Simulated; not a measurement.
**HCl: geometry relaxation**

- system: HCl
- method: RKS PBE0-D4/def2-TZVP

Figures and captions count atoms from 1; the log counts them from 0 in places.

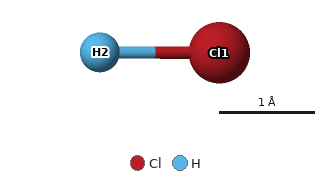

Figure 1. The structure as given in the input (ball-and-stick view, seen at a tilt; atoms are numbered from 1 in the order of the input). Bond lengths as drawn: Cl–H 1.28 Å.

### Summary

- outcome: converged
- total energy: −12535.3211 eV
- mean-field energy: −12535.3165 eV
- dispersion energy: −0.0046 eV
- SCF solution under orbital rotations: stable
- largest force (length of the vector) at the end: under 0.001 eV/Å
- dipole moment: 1.26 D
- hardware: 8 threads of Arm Neoverse V2, 23 GiB of memory available, shared host
- peak memory: 0.56 GiB

### Input
```yaml
crystal:
  periodic: [false, false, false]
  atoms:
    - {symbol: Cl, position_ang: [-2.822657, -0.171718, -0.572330]}
    - {symbol: H, position_ang: [-1.900202, 0.070402, -1.431223]}
basis:
  gaussian: {orbitals: def2-TZVP}
hamiltonian: {xc: pbe0, dispersion: d4}
relax: {f_tol: 0.005, max_steps: 200}
```

Run as:
```bash
dft run in.yaml --threads 8 --pin off --events-out ev --progress --plain --max-ram 19148MiB
```

### Output
```
Functional definition: PBE0
  name "PBE0"
  cite "Adamo & Barone, J. Chem. Phys. 110, 6158 (1999) doi:10.1063/1.478522"
  cite "Perdew, Burke & Ernzerhof, Phys. Rev. Lett. 77, 3865 (1996) doi:10.1103/PhysRevLett.77.3865"
  parent pbe
  parameter a = 0.25
  parameter kappa = 0.804
  parameter beta = 0.06672455060314922
  exchange = (1 - a)*pbe_x(kappa = kappa, mu = beta*pi^2/3) + a*exact_x
  correlation = pbe_c(beta = beta)
312 factors; their error is unknown
mean field evaluation 1: about -12535.0594 eV, gradient 9.4e0 eV
mean field evaluation 2: about -12535.1407 eV, gradient 8.7e0 eV
mean field evaluation 4: about -12535.2775 eV, gradient 2.2e-1 eV
mean field evaluation 8: about -12535.3161 eV, gradient 5.7e-4 eV
mean field -12535.31611804 eV, -460.6643705954 hartree, gradient 4.2e-5 eV, S^2 0.000000; 0 other end points of the search recorded, 0 dependent functions left out
the calculation of the forces begins
reference -12535.31613340 eV, -460.6643711601 hartree; 9, 9 occupied and 34, 34 virtual orbitals, 312 factors
relax step   1: F+E_penalty+E_count = -12535.32069957 eV  Δ(F+E_penalty+E_count) = +0.000e0 eV  max|allowed force component| = 1.052e-1 eV/Å  Δτ_max = 0.0000 Å  (21 SCF iters, accepted)
these checks for a lower state are left out or cut short: starts, cluster_reference, orbital_swaps, neighbouring_geometries, increment
312 factors; their error is unknown
mean field evaluation 16: about -12535.3164 eV, gradient 9.6e-6 eV
mean field -12535.31640151 eV, -460.6643810129 hartree, gradient 9.9e-6 eV, S^2 0.000000; 0 other end points of the search recorded, 0 dependent functions left out
the calculation of the forces begins
reference -12535.31641686 eV, -460.6643815771 hartree; 9, 9 occupied and 34, 34 virtual orbitals, 312 factors
relax step   2: F+E_penalty+E_count = -12535.32098089 eV  Δ(F+E_penalty+E_count) = -2.813e-4 eV  max|allowed force component| = 4.291e-2 eV/Å  Δτ_max = 0.0014 Å  (25 SCF iters, accepted)
these checks for a lower state are left out or cut short: starts, cluster_reference, orbital_swaps, neighbouring_geometries, increment
312 factors; their error is unknown
mean field -12535.31645841 eV, -460.6643831041 hartree, gradient 6.5e-6 eV, S^2 0.000000; 0 other end points of the search recorded, 0 dependent functions left out
the calculation of the forces begins
reference -12535.31647376 eV, -460.6643836680 hartree; 9, 9 occupied and 34, 34 virtual orbitals, 312 factors
relax step   3: F+E_penalty+E_count = -12535.32103631 eV  Δ(F+E_penalty+E_count) = -5.542e-5 eV  max|allowed force component| = 3.233e-4 eV/Å  Δτ_max = 0.0009 Å  (19 SCF iters, accepted)
312 factors; their error is unknown
mean field evaluation 32: about -12535.2776 eV, gradient 6.1e-1 eV
```

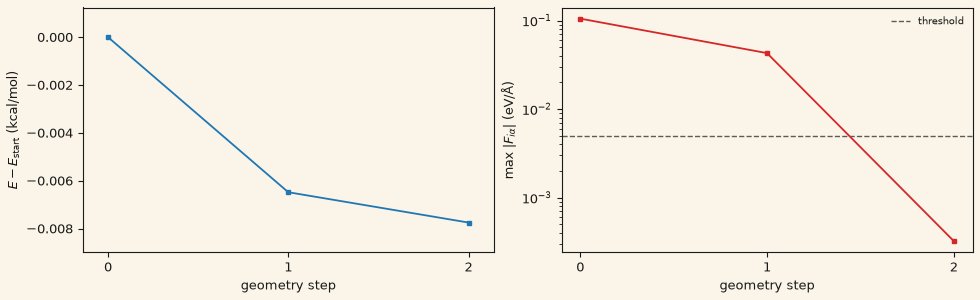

Figure 2. Progress of the relaxation, step by step (the first geometry is step 0 here and step 1 in the log). No atom moves by more than 0.005 Å after the best rigid fit. Among the contacts that change: Cl1–H2 1.283 → 1.279 Å. After 2 geometry steps the energy has fallen by 0.01 kcal/mol. The largest force component goes from 0.11 to 0.00032 eV/Å. (Atoms are counted from 1 in the order of the input.)

```
mean field -12535.31645841 eV, -460.6643831041 hartree, gradient 6.6e-6 eV, S^2 0.000000; 1 other end points of the search recorded, 0 dependent functions left out
the calculation of the forces begins
reference -12535.31647376 eV, -460.6643836680 hartree; 9, 9 occupied and 34, 34 virtual orbitals, 312 factors
Total energy: -12535.32105166 eV, -460.6645519026 hartree
Atom 0 at    -2.821006    -0.171285    -0.573867 Å, force    -0.000323    -0.000085     0.000301 eV/Å
Atom 1 at    -1.901853     0.069969    -1.429686 Å, force     0.000323     0.000085    -0.000301 eV/Å
Dipole moment:     0.188747     0.049541    -0.175741 e Å
```

### Trajectory as extended XYZ (Å, eV, eV/Å), 3 frames, from step=1 to step=3
```
2
Properties=species:S:1:pos:R:3:forces:R:3 step=1 energy=-12535.32070
Cl   -2.8227   -0.1717   -0.5723    0.1052   0.0276  -0.0980
H    -1.9002    0.0704   -1.4312   -0.1052  -0.0276   0.0980
2
Properties=species:S:1:pos:R:3:forces:R:3 step=2 energy=-12535.32098
Cl   -2.8217   -0.1715   -0.5732    0.0429   0.0113  -0.0400
H    -1.9012    0.0701   -1.4303   -0.0429  -0.0113   0.0400
2
Properties=species:S:1:pos:R:3:forces:R:3 step=3 energy=-12535.32104
Cl   -2.8210   -0.1713   -0.5739   -0.0003  -0.0001   0.0003
H    -1.9019    0.0700   -1.4297    0.0003   0.0001  -0.0003
```

The PBE0-D4/def2-TZVP relaxation behind this (2 atoms in its input) took 0.35 s of wall time on 8 threads of Arm Neoverse V2. The machine was shared with other jobs. The program was a development build.
